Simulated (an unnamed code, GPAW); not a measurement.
## Energy-loss spectra of PbO2 (model structure) at finite momentum

What would EELS show for PbO2 (model structure) at finite q? The structure is a model built here, which may or may not match a known phase. The cell is first relaxed with the unnamed code.

Main program and level: GPAW 26.7.0; DFT, PBE, plane-wave PAW (GPAW data sets), scalar-relativistic, RPA, finite momentum transfer.

**1. The starting structure**

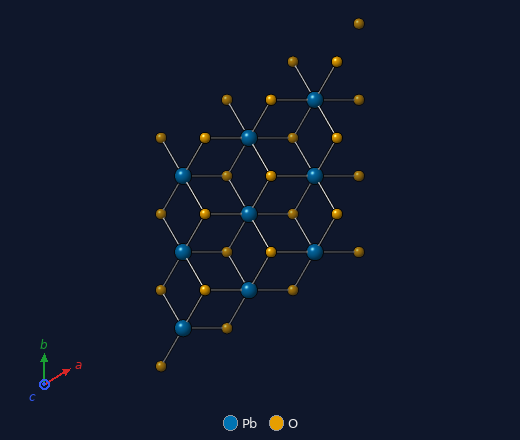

The starting structure, seen from above (lead blue, oxygen orange). 3×3×1 cells are drawn. Bonds to atoms that aren't drawn are left out. Some periodic images of atoms are drawn too.

The cell holds 3 atoms: 1 Pb and 2 O. Its edges and angles: a = 3.309 Å, b = 3.309 Å, c = 27.956 Å, α = 90.0°, β = 90.0°, γ = 60.0°. All Sn replaced by Pb in a single layer of SnO2. Vacuum lies along c. The height across the vacuum is the one that the program set for its solve, not the one typed.

**2. Relaxation**

The structure was built or cut out here, so it is relaxed before any spectrum is computed.

This step: DFT, PBE, plane-wave PAW, default files, scalar-relativistic, relaxation (unnamed code).

The input, input.yaml:

```yaml
crystal:
  lattice:
    - [3.3093720308, -2.9e-09, 0.0]
    - [1.6546860179, 2.8660002478, 0.0]
    - [0.0, 0.0, 18.03074667]
  atoms:
    - { symbol: Pb, position: [0.3333333333, 0.3333333333, 0.5] }
    - { symbol: O, position: [0.0, 0.0, 0.44237743] }
    - { symbol: O, position: [0.6666666667, 0.6666666667, 0.55762257] }
  periodic: [true, true, false]
kpoints:
  mp_grid: { grid: [8, 8, 1] }
scf:
  occupations: { method: fermi_dirac, width: 0.05 }
hamiltonian:
  xc: pbe
output:
  forces: true
  stress: true
relax:
  f_tol: 0.02
  max_steps: 50
  cell: {}
```

Run with:

```
> dft run input.yaml --threads 1 --pin off --max-ram 4096MiB --backend cpu --events-out ev --progress --plain --runs-dir out
```

Numbers of over 12 decimals in the logs are rounded to 6 here.

The log of the run:

```text
[...]
F+E_penalty+E_count = -13038.43642449 eV   max|allowed force component| = 3.932e-4 eV/Å   (the final SCF, on the basis selected at the relaxed cell)
  cell:  # Å, volume = 282.0623 Å³
    - [3.413268, -2.984211569807328e-9, 0]
    - [1.706634, 2.955977, 0]
    - [0, 0, 27.955912]
  atoms:
    - { symbol: Pb, position: [0.333333, 0.333333, 0.322485] }
    - { symbol: O, position: [4.444612198721853e-19, 0, 0.284500] }
    - { symbol: O, position: [0.666667, 0.666667, 0.360471] }
[key lines of the parts left out:]
SCF converged after 5 iterations
Free energy (F): -13038.436424 eV
Fermi energy:    -7.365863 eV
P = ½ c Tr σ = 0.0266 N/m
```

Run time: 16 s. Hardware: 1 thread of Arm Neoverse V2, shared host; peak memory 0.44 GiB.

With the open boundary the program solves in a cell lengthened to 28.0 Å along the normal; volumes below are of that cell.

Step by step:

```
step  energy less that of the first step (eV)  largest force component (eV/Å)  volume (Å³)
   1                                   0.0000                          0.8318       265.15
   2                                  -0.1234                          0.0346       279.37
   3                                  -0.1233                          0.0228       281.21
   4                                  -0.1234                          0.0028       281.12
  5*                                  -0.1357                          0.0017       281.12
   6                                  -0.1355                          0.0004       282.06
  7*                                  -0.1359                          0.0004       282.06
```

Relaxation steps marked * repeat the geometry before them on a plane-wave basis chosen anew for their cell, so energy and pressure can jump there.

The run keeps the 12 symmetry operations that it works with, so distortions that break them were not tested.

```
cell as run  before  after  change
      a (Å)   3.309  3.413  +3.1 %
      b (Å)   3.309  3.413  +3.1 %
```

The atoms that moved most (Å, along periodic axes as changes of fractional coordinates times the final cell, across vacuum about the mean position):

| atom | dx | dy | dz | length |
| --- | --- | --- | --- | --- |
| O3 | 0.000 | 0.000 | 0.023 | 0.023 |
| O2 | 0.000 | 0.000 | -0.023 | 0.023 |

Final coordinates:

```cif
data_structure
_symmetry_space_group_name_H-M 'P 1'
_symmetry_Int_Tables_number 1
_cell_length_a 3.4133
_cell_length_b 3.4133
_cell_length_c 27.9559
_cell_angle_alpha 90.000
_cell_angle_beta 90.000
_cell_angle_gamma 60.000
_cell_volume 282.06
loop_
_atom_site_label
_atom_site_type_symbol
_atom_site_fract_x
_atom_site_fract_y
_atom_site_fract_z
_atom_site_occupancy
Pb1 Pb 0.33333 0.33333 0.32249 1
O2 O 0.00000 0.00000 0.28450 1
O3 O 0.66667 0.66667 0.36047 1
```

The relaxation ends with a largest force component of 3.9e-4 eV/Å.

**3. Ground state**

The self-consistent density comes first; it also tells whether there is a gap, which decides the occupations and the need for a Drude term.

This step: DFT, PBE, plane-wave PAW (GPAW data sets), scalar-relativistic, ground state (GPAW 26.7.0).

The cell differs from the one that the last finished run ended in (c 27.956 → 18.031 Å).

The input, gs.py:

```python
from ase import Atoms
from ase.dft.bandgap import bandgap
from gpaw import GPAW, PW, FermiDirac

atoms = Atoms(['Pb', 'O', 'O'],
              cell=[[3.413267869711, -0.000000002972, 0.000000000000],
                    [1.706633937429, 2.955976683605, 0.000000000000],
                    [0.000000000000, 0.000000000000, 18.030746670000]],
              scaled_positions=[[0.333333333333, 0.333333333333, 0.500000000000],
                                [0.000000000000, 1.000000000000, 0.441104759000],
                                [0.666666666667, 0.666666666667, 0.558895241000]],
              pbc=[True, True, False])
atoms.calc = GPAW(mode=PW(500), xc='PBE', kpts={'size': (8, 8, 1), 'gamma': True},
                  occupations=FermiDirac(0.05), maxiter=150, txt='gs.txt')
print('energy (eV)', atoms.get_potential_energy())
print('Fermi level (eV)', atoms.calc.get_fermi_level())
print('valence electrons', atoms.calc.get_number_of_electrons())
print('gap (eV)', bandgap(atoms.calc, output=None)[0])
print('direct gap (eV)', bandgap(atoms.calc, direct=True, output=None)[0])
atoms.calc.write('gs.gpw')
```

Run with:

```
> OMP_NUM_THREADS=1 python gs.py
```

The log of the run:

```text
__  _  _
 | _ |_)|_||  |
 |__||  | ||/\| - 26.7.0

Versions:
  Python: 3.12.14
  ASE:    3.29.0
  Numpy:  2.5.5
  Scipy:  1.18.1
  Libxc:  7.0.0

Input parameters:
  mode=PW(ecut=500.0),
  kpts=MonkhorstPack(size=(8, 8, 1), gamma=True),
  maxiter=150,
  occupations=Occupations(name='fermi-dirac', width=0.05, fixmagmom=False),
  xc=XC(name='PBE')

Diagonalizing LCAO Hamiltonian
Converting LCAO to pw mode

            O

[...]
|         15 |         2.852 |     0.000 |
|         16 |         4.613 |     0.000 |

Gap: 1.300 eV
Transition (v -> c):
  (s=0, k=7, n=12, [0.50, 0.25, 0.00]) -> (s=0, k=0, n=13, [0.00, 0.00, 0.00])
Direct/indirect transitions are different
Direct gap: 1.642 eV
Transition at: (s=0, k=0, n=12, [0.00, 0.00, 0.00])
vacuum-level: 2.996  # V

--- standard output ---
energy (eV) -15.595279
Fermi level (eV) -4.372239
valence electrons 26.0
gap (eV) 1.300053
direct gap (eV) 1.642203
[key lines of the parts left out:]
Converged in 10 steps
Free energy:     -15.595279
dipole moment: (-17.705912, -10.222513, 0.000018)  # |e|*Ang
```

This step gave:

```
energy                 : -15.60 eV
Fermi energy           : -4.372 eV
gap on the k-mesh      : 1.300 eV
direct gap on the mesh : 1.642 eV
electrons              : 26
```

There is a gap, 1.30 eV on this mesh (points off the mesh can give less).

**4. Bands for the response**

At the fixed density, many empty bands are solved on the mesh of the response, since the spectrum sums over them.

This step: DFT, PBE, plane-wave PAW (GPAW data sets), scalar-relativistic, bands at fixed density (GPAW 26.7.0).

The input, nscf.py:

```python
from ase.dft.bandgap import bandgap
from gpaw import GPAW, FermiDirac

calc = GPAW('gs.gpw').fixed_density(kpts={'size': (19, 19, 1), 'gamma': True}, nbands=53, convergence={'bands': 47},
                                    occupations=FermiDirac(0.001), txt='nscf.txt')
print('gap (eV)', bandgap(calc, output=None)[0])
print('direct gap (eV)', bandgap(calc, direct=True, output=None)[0])
print('top band over the Fermi level (eV)', min(calc.get_eigenvalues(kpt=k)[46] for k in range(len(calc.get_ibz_k_points()))) - calc.get_fermi_level())
calc.write('full.gpw', mode='all')
```

Run with:

```
> OMP_NUM_THREADS=1 python nscf.py
```

The log of the run:

```text
Diagonalizing LCAO Hamiltonian
Converting LCAO to pw mode
convergence criteria:
- Maximum integral of absolute [eigenst]ate change: 4e-08 eV^2 / valence electron
maximum number of iterations: 150

SCF iterations
|iter     |      energy | eigst |  dens |
|iter:   1||             | +3.54 |       |
|iter:   2||             | +2.16 |       |
|iter:   3||             | +1.29 |       |
[...]
|iter:  14||             | -6.59 |       |
|iter:  15||             | -7.01 |       |
|iter:  16||             | -7.44c|       |
SCF steps: 16
  __  _  _
 | _ |_)|_||  |
 |__||  | ||/\| - 26.7.0

Versions:
  Python: 3.12.14
  ASE:    3.29.0
  Numpy:  2.5.5
  Scipy:  1.18.1
  Libxc:  7.0.0

Input parameters:
  mode=PW(ecut=500.0),
  convergence={'bands': 47},
  gpts=array([18, 18, 96]),
  kpts=MonkhorstPack(size=(19, 19, 1), gamma=True),
  maxiter=150,
  nbands=53,
  occupations=Occupations(name='fermi-dirac', width=0.001, fixmagmom=False),
  parallel={},
  xc=XC(name='PBE')

--- standard output ---
gap (eV) 1.296991
direct gap (eV) 1.642203
top band over the Fermi level (eV) 22.022839
```

This step gave:

```
gap on the k-mesh : 1.297 eV
```

**5. Loss at finite momentum**

At finite momentum transfer the loss function −Im 1/ε shows plasmons and single-particle transitions.

This step: DFT, PBE, plane-wave PAW (GPAW data sets), scalar-relativistic, RPA, finite momentum transfer (GPAW 26.7.0).

The input, eels.py:

```python
import numpy as np
from gpaw.response.df import DielectricFunction

df = DielectricFunction('full.gpw', frequencies={'type': 'nonlinear', 'domega0': 0.03, 'omega2': 8},
                        ecut=60,
                        eta=0.1,
                        nbands=47,
                        truncation='2D',
                        txt='df.txt')
for i, q_c in enumerate([[0.1052631579, 0.0000000000, 0.0000000000], [0.2631578947, 0.0000000000, 0.0000000000], [0.5263157895, 0.0000000000, 0.0000000000]]):
    df.get_eels_spectrum(xc='RPA', q_c=np.array(q_c), filename=f'eels_{i}.csv')
```

Run with:

```
> OMP_NUM_THREADS=1 python eels.py
```

The log of the run:

```text
Using integrator: PointIntegrator
NonLinearFrequencyDescriptor(from 0.000 to 43.235 eV, 446 points)
Nonperiodic BCs:  [False False  True]
Using integrator: PointIntegrator
NonLinearFrequencyDescriptor(from 0.000 to 43.235 eV, 446 points)
Nonperiodic BCs:  [False False  True]

Calculating chi0 body with:
    Ground state adapter containing:
    Number of spins: 1
    Number of kpoints: 361
    Number of irreducible kpoints: 40
    Number of completely occupied states: 13
    Number of partially occupied states: 13

    Linear response parametrization:
    q_c: [0.1052631579, 0.0, 0.0]
    Number of frequency points: 446
    Planewave cutoff: 60.0
    Number of bands: 47
    Number of planewaves: 187
    Broadening (eta): 0.1

Integrating chi0 body.

Symmetries of q_c:
    Direct symmetries (Uq -> q): 2
    Indirect symmetries (TUq -> q): 0
In total 2 allowed symmetries.

190 groups of equivalent kpoints. 47.368421% reduction.

Integral kind: spectral function
```

This step gave:

- centre of weight of the strongest loss peak in the window: 8.362 eV

The loss function −Im 1/ε(q,E) has structure finer than the step of the table below, so its rows give means over 2 eV, whole bins alone (the curve runs from 0 to 21.9 eV). Peaks (eV: height): q = 0.22 Å⁻¹ 7.8: 0.857, 8.5: 0.849, 12.2: 0.596, 15.3: 0.564; q = 0.56 Å⁻¹ 9.3: 0.280, 15.6: 0.371, 18.5: 0.260; q = 1.12 Å⁻¹ 7.2: 0.0936, 11.3: 0.165, 16.0: 0.231.

The momentum lies along (0.87, -0.50, 0.00); shown as far as the bands summed reach, 22 eV; for a sheet the height is as the program scales it. The loss function −Im 1/ε(q,E) by energy loss; means over each step:

```csv
energy loss (eV),q = 0.22 Å⁻¹,q = 0.56 Å⁻¹,q = 1.12 Å⁻¹
2,0.0295,0.0118,0.00485
4,0.127,0.0481,0.0177
6,0.132,0.0535,0.0318
8,0.588,0.164,0.0505
10,0.372,0.219,0.0614
12,0.482,0.227,0.123
14,0.464,0.310,0.168
16,0.388,0.316,0.193
18,0.279,0.221,0.130
20,0.242,0.226,0.136
```

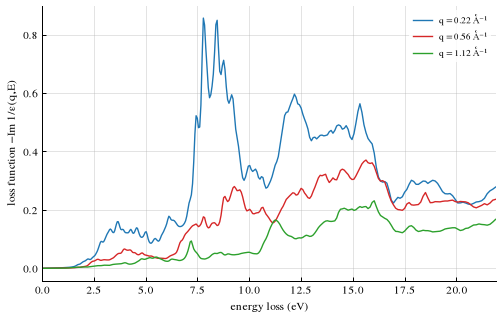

Loss function −Im 1/ε(q,E), plotted against energy loss.

**6. Outcome**

```json
{"centre of weight of the strongest loss peak in the window (loss at finite momentum, q = 0.22 per Å)": "8.36 eV"}
```

**Reading.** At q = 0.22 Å⁻¹ the loss function has distinct maxima near 7.8 eV, 8.4 eV, 12.2 eV and 15.3 eV. Heights and fine structure depend on the k-mesh and the broadening typed. Spin-orbit coupling is left out although heavy atoms are present. The window ends at 22 eV, and stronger loss can lie above it. Excitons are missing, and the PBE gap sets the onset of loss too low as a rule.

[Machine, clock and banner lines and Python warnings are left out of the logs.]

[Logs are printed without paths, hosts, clocks, repeated set-up lines and the standing remarks that a program may print on its own settings, such as how far it seeks lower states.]

[Hosts, paths, dates, database ids (printed as entryN), source tags and the programs' standing remarks are cut or masked in the printed files.]
